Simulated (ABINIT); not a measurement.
## Optical-spectrum calculation, with input and output: Cs (part 1 of 2)

The run: optical-spectrum calculation of Cs (1 atom in the cell). Method and program: Kohn-Sham DFT of a periodic cell, LDA, PseudoDojo NC SR LDA v0.4 stringent, no spin polarisation (ABINIT 10.8.3).

The structure derives from a Materials Project entry. The geometry was changed: volume scaled by 1.08.

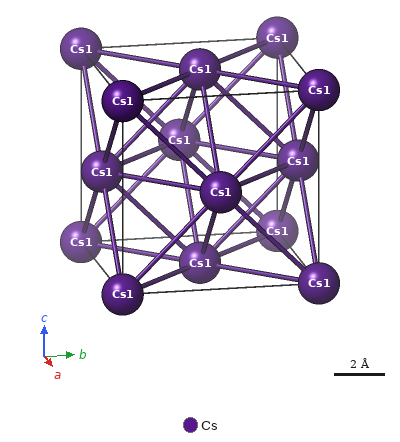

Fig. 1: The structure (ball-and-stick view of the cell 4 times as large as that of the calculation, set on its symmetry axes, seen slightly off an axis; atoms are numbered from 1 in the order of the input). An atom can appear more than once, as a periodic image. Near neighbours in the periodic cell (some may lie outside the picture): Cs has 12 Cs at 5.73 Å.

**The input**
```
# Datasets
ndtset 3

# Pseudopotentials
pp_dirpath "./"
pseudos "Cs.upf"

# Structure
acell 10.8260291408 10.8260291408 10.8260291408
rprim
     0.0000000000     0.7071067812     0.7071067812
     0.7071067812     0.0000000000     0.7071067812
     0.7071067812     0.7071067812     0.0000000000
ntypat 1
znucl 55
natom 1
typat 1
chkprim 0
chksymtnons 0
tolsym 1.0e-6
xred
            0.0            0.0            0.0

# Plane-wave basis
ecut 24.0

# k points
ngkpt 6 6 6
nshiftk 4
shiftk
     0.5000000000     0.5000000000     0.5000000000
     0.5000000000     0.0000000000     0.0000000000
     0.0000000000     0.5000000000     0.0000000000
     0.0000000000     0.0000000000     0.5000000000
istwfk *1

# Exchange and correlation
ixc 7

# Bands and occupations
occopt 4
tsmear 0.136 eV

# SCF cycle
nstep 80

# Output
iomode 3
prteig 0
prtebands 0

# Dataset 1: ground state
nband1 9
tolvrs1 1.0e-12
prtden1 1
prtwf1 0
kptopt1 1

# Dataset 2: empty bands at fixed density
iscf2 -3
getden2 1
nband2 20
nbdbuf2 4
tolwfr2 1.0e-12
nstep2 120
prtden2 0
kptopt2 1

# Dataset 3: wave functions and velocity matrix elements in the full zone
optdriver3 8
wfk_task3 "wfk_optics_fullbz"
getwfk3 2
nband3 16
kptopt3 1
prtevk3 1
inclvkb3 2
```

**File optic.abi**
```
&FILES
 ddkfile_1 = 'runo_DS3_1_EVK.nc',
 ddkfile_2 = 'runo_DS3_2_EVK.nc',
 ddkfile_3 = 'runo_DS3_3_EVK.nc',
 wfkfile = 'runo_DS3_WFK.nc'
/
&PARAMETERS
 broadening = 0.007350,
 domega = 0.002,
 maxomega = 0.8,
 scissor = 0.000000,
 tolerance = 0.002
/
&COMPUTATIONS
 num_lin_comp = 1,
 lin_comp = 11,
 num_nonlin_comp = 0
/
```

Launched with:
```bash
abinit run.abi > log 2>&1
optic optic.abi > optic.log 2>&1
```

**Output**
```
.Version 10.8.3 of ABINIT
 DATASET    1 : space group Fm -3 m (#225); Bravais cF (face-center cubic)
================================================================================
 Values of the parameters that define the memory need for DATASET  1.
     intxc =       0    ionmov =       0      iscf =       7    lmnmax =       8
     lnmax =       8     mgfft =      48  mpssoang =       4    mqgrid =    3001
     natom =       1  nloc_mem =       1    nspden =       1   nspinor =       1
    nsppol =       1      nsym =      48    n1xccc =    2501    ntypat =       1
    occopt =       4   xclevel =       1
       mpw =        5056          nfft =      110592          nkpt =          28
================================================================================
================================================================================

 DATASET    2 : space group Fm -3 m (#225); Bravais cF (face-center cubic)
================================================================================
 Values of the parameters that define the memory need for DATASET  2.
     intxc =       0    ionmov =       0      iscf =      -3    lmnmax =       8
     lnmax =       8     mgfft =      48  mpssoang =       4    mqgrid =    3001
     natom =       1  nloc_mem =       1    nspden =       1   nspinor =       1
    nsppol =       1      nsym =      48    n1xccc =    2501    ntypat =       1
    occopt =       4   xclevel =       1
       mpw =        5056          nfft =      110592          nkpt =          28
================================================================================
================================================================================

 DATASET    3 : space group Fm -3 m (#225); Bravais cF (face-center cubic)
================================================================================
 Values of the parameters that define the memory need for DATASET  3.
     intxc =       0    ionmov =       0      iscf =       7    lmnmax =       8
     lnmax =       8     mgfft =      48  mpssoang =       4    mqgrid =    3001
     natom =       1  nloc_mem =       1    nspden =       1   nspinor =       1
    nsppol =       1      nsym =      48    n1xccc =    2501    ntypat =       1
    occopt =       4   xclevel =       1
       mpw =        5056          nfft =      110592          nkpt =          28
================================================================================
================================================================================

--------------------------------------------------------------------------------
------------- Echo of variables that govern the present computation ------------
--------------------------------------------------------------------------------
 -outvars: echo values of preprocessed input variables --------
            acell      1.0826029141E+01  1.0826029141E+01  1.0826029141E+01 Bohr
              amu      1.32905430E+02
          chkprim           0
      chksymtnons           0
             ecut      2.40000000E+01 Hartree
           getden1          0
           getden2          1
           getden3          0
           getwfk1          0
           getwfk2          0
           getwfk3          2
             iscf1          7
             iscf2         -3
             iscf3          7
              ixc           7
           jdtset        1    2    3
         kptrlatt        6   -6    6     -6    6    6     -6   -6    6
          kptrlen      9.18619034E+01
            natom           1
            nband1          9
            nband2         20
            nband3         16
           nbdbuf1          0
           nbdbuf2          4
           nbdbuf3          0
           ndtset           3
            ngfft          48      48      48
             nkpt          28
            nstep1         80
            nstep2        120
            nstep3         80
             nsym          48
           ntypat           1
           occopt           4
        optdriver1          0
        optdriver2          0
        optdriver3          8
           prtden1          1
           prtden2          0
           prtden3          1
        prtebands           0
           prteig           0
           prtevk1          0
           prtevk2          0
           prtevk3          1
            prtwf1          0
            prtwf2          1
            prtwf3          1
            rprim      0.0000000000E+00  7.0710678120E-01  7.0710678120E-01
                       7.0710678120E-01  0.0000000000E+00  7.0710678120E-01
                       7.0710678120E-01  7.0710678120E-01  0.0000000000E+00
           shiftk      5.00000000E-01  5.00000000E-01  5.00000000E-01
          spgroup         225
           tolsym      1.00000000E-06
           tolvrs1     1.00000000E-12
           tolvrs2     0.00000000E+00
           tolvrs3     0.00000000E+00
           tolwfr1     0.00000000E+00
           tolwfr2     1.00000000E-12
           tolwfr3     0.00000000E+00
           tsmear      4.99790782E-03 Hartree
            typat      1
         wfk_task1          0
         wfk_task2          0
         wfk_task3          7
            znucl       55.00000

================================================================================

 chkinp: Checking input parameters for consistency, jdtset=   1.

 chkinp: Checking input parameters for consistency, jdtset=   2.

 chkinp: Checking input parameters for consistency, jdtset=   3.

================================================================================
== DATASET  1 ==================================================================

--- !DatasetInfo
iteration_state: {dtset: 1, }
dimensions: {natom: 1, nkpt: 28, mband: 9, nsppol: 1, nspinor: 1, nspden: 1, mpw: 5056, }
cutoff_energies: {ecut:  24.0, pawecutdg:  -1.0, }
electrons: {nelect:   9.00000000E+00, charge:   0.00000000E+00, occopt:   4.00000000E+00, tsmear:   4.99790782E-03, }
meta: {optdriver: 0, ionmov: 0, optcell: 0, iscf: 7, paral_kgb: 0, }
...

 Exchange-correlation functional for the present dataset will be:
  LDA: Perdew-Wang 92 LSD fit to Ceperley-Alder data - ixc=7
  J.P.Perdew and Y.Wang, PRB 45, 13244 (1992)

 Real(R)+Recip(G) space primitive vectors, cartesian coordinates (Bohr,Bohr^-1):
 R(1)=  0.0000000  7.6551586  7.6551586  G(1)= -0.0653154  0.0653154  0.0653154
 R(2)=  7.6551586  0.0000000  7.6551586  G(2)=  0.0653154 -0.0653154  0.0653154
 R(3)=  7.6551586  7.6551586  0.0000000  G(3)=  0.0653154  0.0653154 -0.0653154
 Unit cell volume ucvol=  8.9720684E+02 bohr^3
 Angles (23,13,12)=  6.00000000E+01  6.00000000E+01  6.00000000E+01 degrees

 getcut: wavevector=  0.0000  0.0000  0.0000  ngfft=  48  48  48
         ecut(hartree)=     24.000   => boxcut(ratio)=   2.01049

--- Pseudopotential description ------------------------------------------------
- pspini: atom type   1  psp file is ./Cs.upf
  55.00000   9.00000  201201                  znucl, zion, pspdat
12 -1012 3 -1 2328                            pspcod,pspxc,lmax,lloc,mmax
     nproj     2     2     2     2

   1.95185284E+02                                ecore*ucvol(ha*bohr**3)
--------------------------------------------------------------------------------

================================================================================

--- !BeginCycle
iteration_state: {dtset: 1, }
solver: {iscf: 7, nstep: 80, nline: 4, wfoptalg: 0, }
tolerances: {tolvrs: 1.00E-12, }
...

     iter   Etot(hartree)      deltaE(h)  residm     vres2
 ETOT  1  -23.432030185556    -2.343E+01 1.059E-02 4.124E-01
 ETOT  2  -23.435630321826    -3.600E-03 7.375E-04 5.244E-02
 ETOT  3  -23.435635042334    -4.721E-06 1.601E-04 1.125E-03
 ETOT  4  -23.435635206722    -1.644E-07 2.244E-04 1.505E-04
 ETOT  5  -23.435635214497    -7.775E-09 4.295E-05 2.132E-05
 ETOT  6  -23.435635215928    -1.431E-09 6.355E-05 1.877E-06
 ETOT  7  -23.435635216022    -9.453E-11 1.181E-05 2.030E-07
 ETOT  8  -23.435635216036    -1.398E-11 1.603E-05 9.495E-09
 ETOT  9  -23.435635216039    -2.682E-12 3.070E-06 7.328E-10
 ETOT 10  -23.435635216039     3.801E-13 3.930E-06 9.187E-12
 ETOT 11  -23.435635216039    -3.340E-13 7.896E-07 2.051E-14

 At SCF step   11       vres2   =  2.05E-14 < tolvrs=  1.00E-12 =>converged.

 Cartesian components of stress tensor (hartree/bohr^3)
  sigma(1 1)=  1.57728954E-05  sigma(3 2)=  0.00000000E+00
  sigma(2 2)=  1.57728954E-05  sigma(3 1)=  0.00000000E+00
  sigma(3 3)=  1.57728954E-05  sigma(2 1)=  0.00000000E+00
```

Timing: the ABINIT run behind this needed 4.7 min (wall time) on one thread of Intel Xeon Platinum 8259CL (Skylake/Cascade Lake). The host was shared, so the time is rough.
